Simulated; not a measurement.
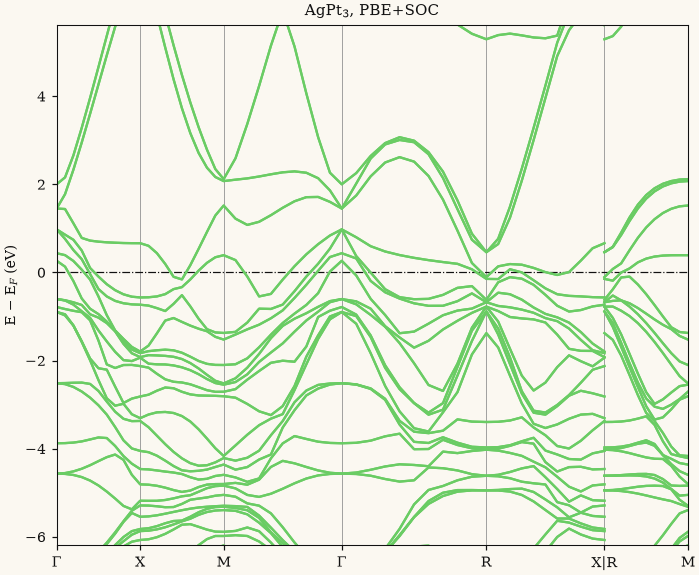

Band structure. Energies are counted from the Fermi level.

System: AgPt₃, space group Pm-3m (No. 221), 4 atoms in the cell, AgPt3 type.

Computed with an electronic-structure code: DFT PBE, spin-orbit coupling, plane waves, PAW, 6×6×6 k mesh.

Does this material conduct, going by its bands?

A metal: 10 spinor bands cross the Fermi level along this path (the two partners of a degenerate pair count as two).

Which levels at X lie nearest to the Fermi level?

At X the nearest levels lie 0.57 eV below and 0.66 eV above the Fermi level.

On which lines of the path do bands cross the Fermi level?

Bands cross the Fermi level on every line of the path.

The cell is at 19 GPa in this functional.

Run time: the PBE single point with spin-orbit coupling behind this (4 atoms in its input) took 36 s of wall time on 8 threads of Arm Neoverse V1, with a peak memory of 1.2 GiB. The host was shared with other jobs. The program was a development build.
